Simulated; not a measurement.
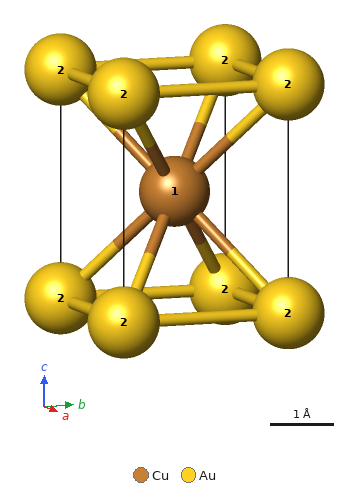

**Figure 1.** The structure as given in the input (ball-and-stick view of the cell of the calculation, seen slightly off an axis; atoms are numbered from 1 in the order of the input). An atom can appear more than once, as a periodic image. Near neighbours in the periodic cell (some may lie outside the picture): Cu has 8 Au at 2.70 Å and 4 Cu at 2.80 Å; Au has 4 Au at 2.80 Å and 8 Cu at 2.70 Å.

## CuAu: single-point calculation

- system: CuAu (P4/mmm, 2 atoms in the cell)
- method: DFT, PBE, PAW with the program's default frozen-core files, fully relativistic files with spin-orbit coupling

The structure derives from an entry of the Crystallography Open Database. It belongs to a series of runs on one base structure; here: spin-orbit coupling on, PAW files. Figures and captions count atoms from 1; the log counts them from 0 in places.

## Output
```
Engine: dft, x86_64-unknown-linux-gnu
Pseudopotentials: kind: paw_fr
Pseudopotential: Cu, paw_fr, valence charge 19, recommended cutoff 420 eV (normal), Cu.paw#standard-fr
Pseudopotential: Au, paw_fr, valence charge 19, recommended cutoff 420 eV (normal), Au.paw#standard-fr
Functional definition: PBE
  parameter kappa = 0.804
  parameter beta = 0.06672455060314922
  exchange = pbe_x(kappa = kappa, mu = beta*pi^2/3)
  correlation = pbe_c(beta = beta)
non-collinear run that drives no moment, with spin-orbit: no starting moment large enough to seed its density (crystal.atoms[].spin), no starting occupations that ask for one, no magnetisation constraint and no magnetic field, so the semilocal B_xc is pinned to zero
Crystal: 2 atoms, lattice volume = 28.773 Å³
Basis set: ecut = 420 eV, 545 PW (Γ), exchange–correlation on 40×40×50 points (8 copies of the dense FFT grid, shifted against one another)
Bands: 46, of which v1, the nominal top of the filled ones, is band 38 counted from 1 (37 counted from 0)
Symmetry: 16 space group operations + 16 with time reversal
Magnetic group: BNS 123.340 (UNI 1000), of the structure as read, at distance tolerance 3.1e-5 Å
k-points: 168 of 1690
Projection manifold: j_resolved (fully-relativistic pseudo-atomic orbitals)
Non-local potential: Cu, projectors of the file, l = 0: 3, l = 1: 4, l = 2: 6, l = 3: 2
Non-local potential: Au, projectors of the file, l = 0: 3, l = 1: 4, l = 2: 4, l = 3: 2
PAW form: soft (Blöchl's): semilocal exchange-correlation on the pseudo side does not see the compensation charge
PAW one-centre angular grid: Cu, 590 points (default); XC on 64 Gauss nodes
PAW one-centre angular grid: Au, 590 points (default); XC on 64 Gauss nodes
Initial density: superposition of atomic densities (chi_scale 0.1, normalization cell, long waves kept (reshape's long-wave potential 0.00 eV rms))
Initial wavefunctions: pseudopotential atomic-orbital guess
Functional: x = pbe(κ = 0.804, μ = 0.2195149727645171), c = pbe(β = 0.06672455060314922)
SCF iter   1: F=—  HF=-19815.501127 eV  |F-HF|=—  |Δ(HF+E_count)|=         —  Δρ=1.85e-1  dr2=1.45e1  dr2_m=0.00e0 (ungated)  ethr=3.10e-3  |M|=0.00e0 ∫|m|=0.00e0 μB  |m|>n=0.0e0 m-floor=0.0e0 τ_xc=0.0e0  β_m=0.30  ⟨swp⟩=7.3  Hψ=17403  notcnv=0  defer=44
preconditioner: auto → Kerker (q_TF=auto, 2.858 Å⁻¹)  [metal: Δε(μ)=0.015 eV  Ē_g=10.905 eV  σ=0.050 eV  W_gap=0.08  n_scr=14 (ndim 8)  ℏωp=32.5 eV  f_vac=0.000  D(μ)=0.62/eV (n_scr^D=2)]
spin=Noncollinear: Kerker preconditioning applied to the charge; magnetization (m_x, m_y, m_z) channels mix plain (no charge-response kernel on spin).
SCF iter   2: F=—  HF=-19813.323836 eV  |F-HF|=—  |Δ(HF+E_count)|=    2.18e0  Δρ=8.90e-2  dr2=3.82e0  dr2_m=0.00e0 (ungated)  ethr=3.10e-3  |M|=0.00e0 ∫|m|=0.00e0 μB  |m|>n=0.0e0 m-floor=0.0e0 τ_xc=0.0e0  β_m=0.40  ⟨swp⟩=2.7  Hψ=6927  notcnv=0  defer=442
SCF iter   3: F=—  HF=-19812.518127 eV  |F-HF|=—  |Δ(HF+E_count)|=   8.06e-1  Δρ=3.34e-2  dr2=5.95e-1  dr2_m=0.00e0 (ungated)  ethr=3.10e-3  |M|=0.00e0 ∫|m|=0.00e0 μB  |m|>n=0.0e0 m-floor=0.0e0 τ_xc=0.0e0  β_m=0.40  ⟨swp⟩=2.1  Hψ=6752  notcnv=0  defer=430
SCF iter   4: F=—  HF=-19812.446223 eV  |F-HF|=—  |Δ(HF+E_count)|=   7.19e-2  Δρ=2.90e-2  dr2=1.38e-1  dr2_m=0.00e0 (ungated)  ethr=1.57e-3  |M|=0.00e0 ∫|m|=0.00e0 μB  |m|>n=0.0e0 m-floor=0.0e0 τ_xc=0.0e0  β_m=0.70  ⟨swp⟩=2.4  Hψ=5348  notcnv=0  defer=434
SCF iter   5: F=—  HF=-19812.451756 eV  |F-HF|=—  |Δ(HF+E_count)|=   5.53e-3  Δρ=9.22e-3  dr2=1.25e-2  dr2_m=0.00e0 (ungated)  ethr=3.64e-4  |M|=0.00e0 ∫|m|=0.00e0 μB  |m|>n=0.0e0 m-floor=0.0e0 τ_xc=0.0e0  β_m=0.67  ⟨swp⟩=2.0  Hψ=7942  notcnv=0  defer=436
SCF iter   6: F=—  HF=-19812.455154 eV  |F-HF|=—  |Δ(HF+E_count)|=   3.40e-3  Δρ=6.21e-3  dr2=7.74e-3  dr2_m=0.00e0 (ungated)  ethr=3.30e-5  |M|=0.00e0 ∫|m|=0.00e0 μB  |m|>n=0.0e0 m-floor=0.0e0 τ_xc=0.0e0  β_m=0.83  ⟨swp⟩=2.0  Hψ=5077  notcnv=0  defer=436
SCF iter   7: F=—  HF=-19812.455121 eV  |F-HF|=—  |Δ(HF+E_count)|=   3.31e-5  Δρ=1.00e-3  dr2=3.35e-4  dr2_m=0.00e0 (ungated)  ethr=2.04e-5  |M|=0.00e0 ∫|m|=0.00e0 μB  |m|>n=0.0e0 m-floor=0.0e0 τ_xc=0.0e0  β_m=0.92  ⟨swp⟩=2.0  Hψ=5036  notcnv=0  defer=436
SCF iter   8: F=—  HF=-19812.455083 eV  |F-HF|=—  |Δ(HF+E_count)|=   3.80e-5  Δρ=8.59e-4  dr2=1.34e-4  dr2_m=0.00e0 (ungated)  ethr=8.80e-7  |M|=0.00e0 ∫|m|=0.00e0 μB  |m|>n=0.0e0 m-floor=0.0e0 τ_xc=0.0e0  β_m=0.96  ⟨swp⟩=2.0  Hψ=5478  notcnv=0  defer=436
SCF iter   9: F=—  HF=-19812.455064 eV  |F-HF|=—  |Δ(HF+E_count)|=   1.87e-5  Δρ=2.34e-4  dr2=1.06e-5  dr2_m=0.00e0 (ungated)  ethr=3.52e-7  |M|=0.00e0 ∫|m|=0.00e0 μB  |m|>n=0.0e0 m-floor=0.0e0 τ_xc=0.0e0  β_m=0.98  ⟨swp⟩=1.4  Hψ=3803  notcnv=0  defer=436
SCF iter  10: F=—  HF=-19812.455059 eV  |F-HF|=—  |Δ(HF+E_count)|=   5.73e-6  Δρ=4.96e-5  dr2=4.73e-7  dr2_m=0.00e0 (ungated)  ethr=2.79e-8  |M|=0.00e0 ∫|m|=0.00e0 μB  |m|>n=0.0e0 m-floor=0.0e0 τ_xc=0.0e0  β_m=0.99  ⟨swp⟩=2.2  Hψ=4654  notcnv=0  defer=436
SCF iter  11: F=-19812.455059 eV  HF=-19812.455059 eV  |F-HF|=3.61e-9  |Δ(HF+E_count)|=   8.62e-8  Δρ=5.74e-6  dr2=6.76e-9  dr2_m=0.00e0 (ungated)  ethr=2.63e-10  |M|=0.00e0 ∫|m|=0.00e0 μB  |m|>n=0.0e0 m-floor=0.0e0 τ_xc=0.0e0  ⟨swp⟩=10.1  Hψ=16637  notcnv=0
SCF 1 converged in 11 iterations: F = -19812.455059 eV  dr2 = 6.76e-9
  greatest PAW one-centre occupation: 1.000 electrons in one spin orbital (limit 2), on the Au atom at site 1 (counted from 0), in its partial waves of l = 0
```

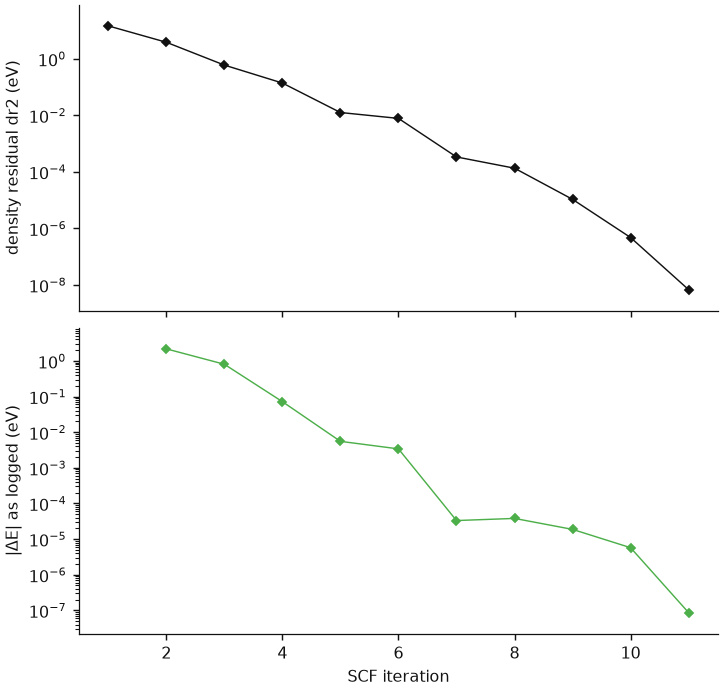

**Figure 2.** Convergence of the self-consistent field: density residual dr2 and size of the energy change against the SCF iteration. The residual falls at every step.

```
NSCF: frozen V_eff on 41 k-points
SCF converged after 11 iterations
Magnetization: |M| = 0.0000 μB,  M = (+0.0000, +0.0000, +0.0000) μB
Absolute magnetization: 0.0000 μB (∫|m|)
  site 0: m = (+0.0000, +0.0000, +0.0000) μB, |m| = 0.0000 μB  (R = 1.11 Å)
  site 1: m = (+0.0000, +0.0000, +0.0000) μB, |m| = 0.0000 μB  (R = 1.11 Å)
Free energy (F): -19812.455059 eV
Harris-Foulkes:  -19812.455059 eV  (|F-HF|=3.61e-9)
Internal energy: -19812.450569 eV  (E = F + TS)
E sigma→0 (E₀):  -19812.452814 eV
Entropy (-TS):   -0.004489 eV (-2.245 meV/atom)
Fermi energy:    19.327377 eV
--- Per-component energies (eV) ---
  E_band       = -554.372276
  E_kinetic    = 904.866901
  E_local      = -5850.227658  (includes V_loc(G=0)·N_el)
  E_nonlocal   = 453.779621
  E_hartree    = 2571.291593
  E_xc         = -318.093098
  E_vxc        = -391.548734  (∫ρ·V_xc dr)
  E_paw        = -11401.131855  (= ΣΔE_a)
  E_vpaw       = -813.833878  (= ΣTr[D̂ρ^β])
  E_aug_tail   = 0.001535  (compensation charges beyond the density's cutoff)
  E_ewald      = -6172.937608
  E_smearing   = -0.004489  (= −TS)
  E_closure    = -0.000000  (closes the sum)
  Σ components = -19812.455059   (vs F -19812.455059, Δ=0.00e0)
--- Forces (eV/Å), atoms counted from 1 ---
  atom   1  Cu     0.00000000     0.00000000     0.00000000
  atom   2  Au     0.00000000     0.00000000     0.00000000
  max |Σ_I F_I| component: 9.78e-29 eV/Å
--- Stress (GPa, compression-positive) ---
        5.531328       0.000000       0.000000
        0.000000       5.531328       0.000000
        0.000000       0.000000       5.833440
  P = ⅓ Tr σ = 5.6320 GPa (56.320 kbar)
--- PAW observables at the nuclei: V_zz in 10²¹ V/m², potentials from the cell's mean, atoms counted from 1 ---
  atom   1  Cu V_zz =    -1.078759   η = 0.0000   by run symmetry: allowed
            electrostatic potential = -3767.673429 V   contact ρ = 147639.043494 e/Å³
  atom   2  Au V_zz =    +5.346623   η = 0.0000   by run symmetry: allowed
            electrostatic potential = -16543.772336 V   contact ρ = 13221349.866177 e/Å³
--- Band table (eV; the first three rows and the last of 168) ---
  k-point 0: bands = ["-92.9815", "-92.9815", "-86.4564", "-86.4564", "-52.1203", "-52.1203", "-50.1745", "-50.1745", "-49.5321", "-49.5321", "-49.5219", "-49.5219", "-33.6281", "-33.6281", "-33.5792", "-33.5792", "9.3839", "9.3839", "12.3968", "12.3968", "12.5739", "12.5739", "14.9508", "14.9508", "15.2993", "15.2993", "16.2763", "16.2763", "16.6100", "16.6100", "17.2033", "17.2033", "17.5555", "17.5555", "17.7226", "17.7226", "18.1101", "18.1101", "21.2402", "21.2402", "27.4456", "27.4456", "28.8720", "28.8720", "29.6980", "29.6980"]
  k-point 1: bands = ["-92.9815", "-92.9815", "-86.4564", "-86.4564", "-52.1203", "-52.1203", "-50.1746", "-50.1746", "-49.5322", "-49.5322", "-49.5219", "-49.5219", "-33.6286", "-33.6286", "-33.5791", "-33.5791", "9.5068", "9.5068", "12.4171", "12.4171", "12.6153", "12.6153", "14.9706", "14.9706", "15.3257", "15.3257", "16.2826", "16.2826", "16.5922", "16.5922", "17.1705", "17.1705", "17.5278", "17.5278", "17.6405", "17.6405", "18.0317", "18.0317", "20.5181", "20.5181", "28.2802", "28.2802", "29.1894", "29.1894", "29.9408", "29.9408"]
  k-point 2: bands = ["-92.9816", "-92.9816", "-86.4564", "-86.4564", "-52.1202", "-52.1202", "-50.1748", "-50.1748", "-49.5323", "-49.5323", "-49.5219", "-49.5219", "-33.6302", "-33.6302", "-33.5791", "-33.5791", "9.8607", "9.8607", "12.4719", "12.4719", "12.7322", "12.7322", "15.0201", "15.0201", "15.4022", "15.4022", "16.2756", "16.2756", "16.5718", "16.5718", "17.0727", "17.0727", "17.4199", "17.4199", "17.4463", "17.4463", "17.8294", "17.8294", "19.0687", "19.0687", "29.5505", "29.5505", "30.6279", "30.6279", "30.6375", "30.6375"]
  k-point 167: bands = ["-92.9792", "-92.9792", "-86.4436", "-86.4436", "-52.1291", "-52.1291", "-50.2176", "-50.2176", "-49.5398", "-49.5398", "-49.5363", "-49.5363", "-33.7741", "-33.7741", "-33.6716", "-33.6716", "12.4174", "12.4174", "13.0429", "13.0429", "13.7437", "13.7437", "15.7431", "15.7431", "15.9658", "15.9658", "16.0364", "16.0364", "16.2294", "16.2294", "17.1668", "17.1668", "17.6184", "17.6184", "17.6730", "17.6730", "23.3822", "23.3822", "24.4272", "24.4272", "24.8794", "24.8794", "25.5991", "25.5991", "26.3166", "26.3166"]
```

The run was set up as follows.

## Input file
```yaml
crystal:
  lattice:
    - [2.8, 0.0, 0.0]
    - [0.0, 2.8, 0.0]
    - [0.0, 0.0, 3.67]
  atoms:
    - { symbol: Cu, position: [0.5, 0.5, 0.5] }
    - { symbol: Au, position: [0.0, 0.0, 0.0] }
kpoints:
  mp_grid: { grid: [13, 13, 10] }
  band_path:
    path:
      - [0.0, 0.0, 0.0]
      - [0.0, 0.5, 0.0]
      - [0.5, 0.5, 0.0]
      - [0.0, 0.0, 0.0]
      - [0.0, 0.0, 0.5]
      - [0.0, 0.5, 0.5]
      - [0.5, 0.5, 0.5]
      - [0.0, 0.0, 0.5]
      - [0.0, 0.5, 0.0]
    npoints: 5
scf:
  occupations: { method: fermi_dirac, width: 0.05 }
hamiltonian:
  xc: pbe
  pseudopotentials: { kind: paw_fr }
output:
  forces: true
  stress: true
  eigenvalues: true
  efg: { contact_densities: true }
magnetization:
  noncollinear: true
  spin_orbit: true
```

Run as:
```bash
dft run input.yaml --threads 1 --pin off --max-ram 2048MiB --backend cpu --events-out ev --progress --plain --runs-dir out
```

## Summary

- outcome: converged
- space group (tolerance 0.01 Å): P4/mmm (123)
- electrons treated: 38
- free energy: −19812.4551 eV
- Fermi energy: 19.327 eV
- net moment of the cell: 0.00 μB
- integrated absolute moment: 0.00 μB
- pressure: 5.63 GPa
- field gradient V_zz (10²¹ V/m²): Cu −1.08, Au 5.35
- largest force (length of the vector): under 0.001 eV/Å
- hardware: 1 thread of Intel Xeon (Granite Rapids), 32 GiB of memory available, shared host
- wall time: 29 s
- peak memory: 0.87 GiB

## Notes

The cell is under a pressure of 5.6 GPa at this level, so it is not at its equilibrium volume.
